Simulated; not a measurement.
# AlF2H3O4Si: a spread of methods and bases

How do the results and run time of AlF2H3O4Si respond when the settings are drawn wide?

Method: the settings change from run to run; program: unnamed code, Gaussian basis.

## (1) The molecule

The structure was relaxed beforehand with PBE0-D4 in a triple-zeta def2 set.

11 atoms, charge 0, spin multiplicity 1.

Atoms are counted from 1 here; the program's logs count them from 0.

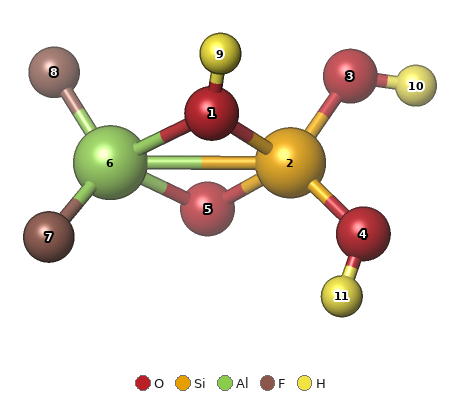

The geometry (oxygen red, silicon amber, aluminium green, fluorine brown, hydrogen yellow); atoms are numbered from 1 in the order of the file.

## (2) B97/pcseg-2

Options: a point charge of 0.50 e beside it.

Contents of in.yaml:

```yaml
crystal:
  periodic: [false, false, false]
  atoms:
    - {symbol: O, position_ang: [-0.484857, -0.586136, 0.836322]}
    - {symbol: Si, position_ang: [0.730405, -0.116090, -0.293672]}
    - {symbol: O, position_ang: [2.020670, 0.267916, 0.598525]}
    - {symbol: O, position_ang: [1.166400, -1.314265, -1.290733]}
    - {symbol: O, position_ang: [-0.213201, 1.021352, -0.899894]}
    - {symbol: Al, position_ang: [-1.594774, 0.861398, 0.180991]}
    - {symbol: F, position_ang: [-2.968857, 0.229139, -0.467607]}
    - {symbol: F, position_ang: [-1.774252, 1.935080, 1.415898]}
    - {symbol: H, position_ang: [-0.302430, -0.901129, 1.724053]}
    - {symbol: H, position_ang: [2.886849, 0.034561, 0.261495]}
    - {symbol: H, position_ang: [0.599447, -1.488728, -2.044679]}
basis:
  gaussian: {orbitals: pcseg-2, point_charges: [{charge: 0.50, position_ang: [5.538, 0.966, 0.598]}]}
hamiltonian: {xc: {name: B97}}
output: {forces: true}
```

Run with:

```
dft run in.yaml --threads 4 --pin off --events-out ev --progress --plain --max-ram 11315MiB
```

Log, cut to the lines that bear on the results:

```text
Functional definition: B97
  name "B97"
  cite "Becke, J. Chem. Phys. 107, 8554 (1997) doi:10.1063/1.475007"
[...]
      + integral(e_c_pw_opposite_spin*poly(b97_u_opposite, cos0, cos1, cos2))
1628 factors; their error is unknown
[...]
mean field -28157.32173828 eV, -1034.7624881638 hartree, gradient 3.1e-5 eV, S^2 0.000000; 0 other end points of the search recorded, 0 dependent functions left out
[...]
reference -28157.32177596 eV, -1034.7624895483 hartree; 40, 40 occupied and 250, 250 virtual orbitals, 1628 factors
Total energy: -28157.32177596 eV, -1034.7624895483 hartree
Atom 0 at    -0.484857    -0.586136     0.836322 Å, force     0.183879    -0.101669     0.165694 eV/Å
Atom 1 at     0.730405    -0.116090    -0.293672 Å, force    -0.693440    -0.121408    -0.321334 eV/Å
Atom 2 at     2.020670     0.267916     0.598525 Å, force     0.758457     0.192406     0.271597 eV/Å
Atom 3 at     1.166400    -1.314265    -1.290733 Å, force     0.157896    -0.055030    -0.061760 eV/Å
Atom 4 at    -0.213201     1.021352    -0.899894 Å, force     0.276989     0.092501    -0.102326 eV/Å
Atom 5 at    -1.594774     0.861398     0.180991 Å, force    -0.416850     0.108886     0.015011 eV/Å
Atom 6 at    -2.968857     0.229139    -0.467607 Å, force    -0.046838    -0.054628    -0.060672 eV/Å
Atom 7 at    -1.774252     1.935080     1.415898 Å, force     0.062554     0.096829     0.107109 eV/Å
Atom 8 at    -0.302430    -0.901129     1.724053 Å, force    -0.078581    -0.056719     0.021966 eV/Å
Atom 9 at     2.886849     0.034561     0.261495 Å, force    -0.311046    -0.135121    -0.053682 eV/Å
Atom 10 at     0.599447    -1.488728    -2.044679 Å, force     0.012830    -0.048015    -0.023618 eV/Å
Dipole moment:     0.657667    -0.711573    -0.019340 e Å
```

Run time: 6.5 s. Hardware: 4 threads of Intel Xeon 6975P-C, shared host; peak memory 1.1 GiB.

Largest force 0.828 eV/Å, dipole 4.65 D.

## (3) BHLYP/def2-mTZVPP

This run has unrestricted orbitals, atoms shaken by 0.03 Å, D4 dispersion, high accuracy.

Contents of in.yaml:

```yaml
crystal:
  periodic: [false, false, false]
  atoms:
    - {symbol: O, position_ang: [-0.484831, -0.629974, 0.806440]}
    - {symbol: Si, position_ang: [0.787190, -0.096521, -0.280910]}
    - {symbol: O, position_ang: [1.951598, 0.251744, 0.589431]}
    - {symbol: O, position_ang: [1.127697, -1.347796, -1.304400]}
    - {symbol: O, position_ang: [-0.211469, 1.027267, -0.914642]}
    - {symbol: Al, position_ang: [-1.596238, 0.846171, 0.178358]}
    - {symbol: F, position_ang: [-2.990040, 0.213443, -0.492940]}
    - {symbol: F, position_ang: [-1.739517, 1.892863, 1.361278]}
    - {symbol: H, position_ang: [-0.352602, -0.872833, 1.696360]}
    - {symbol: H, position_ang: [2.916097, -0.021718, 0.300115]}
    - {symbol: H, position_ang: [0.569775, -1.524805, -2.034026]}
basis:
  gaussian: {orbitals: def2-mTZVPP}
magnetization: {spin_polarized: true, initial_magnetization: 0}
hamiltonian: {xc: {name: BHLYP}, dispersion: d4}
accuracy: high
output: {forces: true}
```

The command is unchanged.

Log, cut to the lines that bear on the results:

```text
Functional definition: BHLYP
  name "BHLYP"
  cite "Becke, J. Chem. Phys. 98, 1372 (1993) doi:10.1063/1.464304"
  cite "Becke, Phys. Rev. A 38, 3098 (1988) doi:10.1103/PhysRevA.38.3098"
  cite "Lee, Yang & Parr, Phys. Rev. B 37, 785 (1988) doi:10.1103/PhysRevB.37.785"
[...]
4058 factors; integrals over basis functions are off by at most 2.0e-8 eV
[...]
mean field -28157.14540953 eV, -1034.7560082016 hartree, gradient 4.0e-8 eV, S^2 0.000000; 0 other end points of the search recorded, 0 dependent functions left out
[...]
reference -28157.14544095 eV, -1034.7560093564 hartree; 40, 40 occupied and 168, 168 virtual orbitals, 4058 factors
Total energy: -28157.52184393 eV, -1034.7698419108 hartree
Atom 0 at    -0.484831    -0.629974     0.806440 Å, force    -0.129409     0.904668    -1.414094 eV/Å
Atom 1 at     0.787190    -0.096521    -0.280910 Å, force    -6.170004    -1.769517    -4.292685 eV/Å
Atom 2 at     1.951598     0.251744     0.589431 Å, force     8.125476     0.160786     1.749295 eV/Å
Atom 3 at     1.127697    -1.347796    -1.304400 Å, force     0.803768     1.159212     1.628244 eV/Å
Atom 4 at    -0.211469     1.027267    -0.914642 Å, force     0.724977    -0.933945     0.952407 eV/Å
Atom 5 at    -1.596238     0.846171     0.178358 Å, force    -0.012861    -1.745560    -2.205647 eV/Å
Atom 6 at    -2.990040     0.213443    -0.492940 Å, force     0.675042     0.323994     0.378389 eV/Å
Atom 7 at    -1.739517     1.892863     1.361278 Å, force    -0.233951     1.249370     1.529163 eV/Å
Atom 8 at    -0.352602    -0.872833     1.696360 Å, force     0.281765    -0.381069     1.161547 eV/Å
Atom 9 at     2.916097    -0.021718     0.300115 Å, force    -3.437279     1.068185     1.197025 eV/Å
Atom 10 at     0.569775    -1.524805    -2.034026 Å, force    -0.627525    -0.036125    -0.683643 eV/Å
Dipole moment:     1.032830    -0.594627     0.162195 e Å
```

Run time: 13 s. Hardware: 4 threads of Intel Xeon 6975P-C, shared host; peak memory 1.8 GiB.

Largest force 8.313 eV/Å, dipole 5.78 D, ⟨S²⟩ 0.000.

## (4) r2SCAN/ANO-RCC-VTZP

Contents of in.yaml:

```yaml
crystal:
  periodic: [false, false, false]
  atoms:
    - {symbol: O, position_ang: [-0.484857, -0.586136, 0.836322]}
    - {symbol: Si, position_ang: [0.730405, -0.116090, -0.293672]}
    - {symbol: O, position_ang: [2.020670, 0.267916, 0.598525]}
    - {symbol: O, position_ang: [1.166400, -1.314265, -1.290733]}
    - {symbol: O, position_ang: [-0.213201, 1.021352, -0.899894]}
    - {symbol: Al, position_ang: [-1.594774, 0.861398, 0.180991]}
    - {symbol: F, position_ang: [-2.968857, 0.229139, -0.467607]}
    - {symbol: F, position_ang: [-1.774252, 1.935080, 1.415898]}
    - {symbol: H, position_ang: [-0.302430, -0.901129, 1.724053]}
    - {symbol: H, position_ang: [2.886849, 0.034561, 0.261495]}
    - {symbol: H, position_ang: [0.599447, -1.488728, -2.044679]}
basis:
  gaussian: {orbitals: ANO-RCC-VTZP}
hamiltonian: {xc: {name: r2SCAN}}
```

Same command.

Log:

```text
Functional definition: r2SCAN
  name "r2SCAN"
  cite "Furness, Kaplan, Ning, Perdew & Sun, J. Phys. Chem. Lett. 11, 8208 (2020) doi:10.1021/acs.jpclett.0c02405"
  cite "Furness, Kaplan, Ning, Perdew & Sun, J. Phys. Chem. Lett. 11, 9248 (2020) doi:10.1021/acs.jpclett.0c03077"
  parent r2scan
  parameter k0 = 0.174
  parameter k1 = 0.065
  parameter a1 = 4.9479
  exchange = r2scan_x(k0 = k0, k1 = k1, a1 = a1)
  correlation = r2scan_c
2159 factors; their error is unknown
mean field evaluation 1: about -28175.8365 eV, gradient 1.2e2 eV
mean field evaluation 2: about -28133.3518 eV, gradient 2.0e2 eV
mean field evaluation 4: about -28196.4040 eV, gradient 1.3e1 eV
mean field evaluation 8: about -28196.6906 eV, gradient 1.8e-1 eV
mean field evaluation 16: about -28196.6348 eV, gradient 7.3e-4 eV
mean field -28196.63483615 eV, -1036.2072178629 hartree, gradient 4.2e-5 eV, S^2 0.000000; 0 other end points of the search recorded, 0 dependent functions left out
reference -28196.63486641 eV, -1036.2072189751 hartree; 40, 40 occupied and 250, 250 virtual orbitals, 2159 factors
Total energy: -28196.63486641 eV, -1036.2072189751 hartree
Relativity: scalar
```

Wall time 7 s (4 threads of Intel Xeon 6975P-C, shared host); peak memory 0.74 GiB.

## (5) B97/ANO-RCC-VTZP

Edit in.yaml of step 4 so:

```diff
@@ -16,2 +16,2 @@
   gaussian: {orbitals: ANO-RCC-VTZP}
-hamiltonian: {xc: {name: r2SCAN}}
+hamiltonian: {xc: {name: B97}}
```

Same command.

Log, cut to the lines that bear on the results:

```text
Functional definition: B97
  name "B97"
  cite "Becke, J. Chem. Phys. 107, 8554 (1997) doi:10.1063/1.475007"
[...]
      + integral(e_c_pw_opposite_spin*poly(b97_u_opposite, cos0, cos1, cos2))
2195 factors; their error is unknown
[...]
mean field -28196.93679270 eV, -1036.2183145614 hartree, gradient 1.1e-5 eV, S^2 0.000000; 0 other end points of the search recorded, 0 dependent functions left out
reference -28196.93684604 eV, -1036.2183165218 hartree; 40, 40 occupied and 250, 250 virtual orbitals, 2195 factors
Total energy: -28196.93684604 eV, -1036.2183165218 hartree
Relativity: scalar
```

Wall time 9 s (4 threads of Intel Xeon 6975P-C, shared host); peak memory 1.1 GiB.

## (6) wB97/def2-TZVP

Set apart from the defaults: charge -1, multiplicity 2, atoms shaken by 0.08 Å.

Contents of in.yaml:

```yaml
crystal:
  periodic: [false, false, false]
  atoms:
    - {symbol: O, position_ang: [-0.608435, -0.530809, 0.853380]}
    - {symbol: Si, position_ang: [0.839828, -0.046109, -0.280194]}
    - {symbol: O, position_ang: [2.077526, 0.303621, 0.582447]}
    - {symbol: O, position_ang: [1.284700, -1.154371, -1.271208]}
    - {symbol: O, position_ang: [-0.300205, 1.095782, -0.868889]}
    - {symbol: Al, position_ang: [-1.619747, 0.751788, 0.314375]}
    - {symbol: F, position_ang: [-3.003260, 0.281154, -0.484989]}
    - {symbol: F, position_ang: [-1.756440, 1.807858, 1.368223]}
    - {symbol: H, position_ang: [-0.304976, -0.867782, 1.650031]}
    - {symbol: H, position_ang: [2.923551, -0.101473, 0.337951]}
    - {symbol: H, position_ang: [0.601899, -1.493064, -2.035688]}
basis:
  gaussian: {orbitals: def2-TZVP}
total_charge: -1
magnetization: {spin_polarized: true, initial_magnetization: 1}
hamiltonian: {xc: {name: wB97}}
```

Launched as before.

Log, cut to the lines that bear on the results:

```text
Functional definition: wB97
  name "wB97"
  cite "Chai & Head-Gordon, J. Chem. Phys. 128, 084106 (2008) doi:10.1063/1.2834918"
  cite "Becke, J. Chem. Phys. 107, 8554 (1997) doi:10.1063/1.475007"
[...]
  # The coefficients of nought are those of the uniform gas.
[...]
      + integral(e_c_pw_opposite_spin*poly(b97_u_opposite, 1, cos1, cos2, cos3, cos4))
1559 factors; their error is unknown
500 factors; integrals over basis functions are off by at most 1.7e-5 eV
[...]
mean field -28158.78202323 eV, -1034.8161526458 hartree, gradient 4.6e-5 eV, S^2 0.751743; 4 other end points of the search recorded, 0 dependent functions left out
reference -28158.78202088 eV, -1034.8161525593 hartree; 41, 40 occupied and 237, 238 virtual orbitals, 1559 factors
Total energy: -28158.78202088 eV, -1034.8161525593 hartree
```

Run time: 13 s. Hardware: 4 threads of Intel Xeon 6975P-C, shared host; peak memory 0.98 GiB.

⟨S²⟩ 0.752.

[end of part 1 of 2]
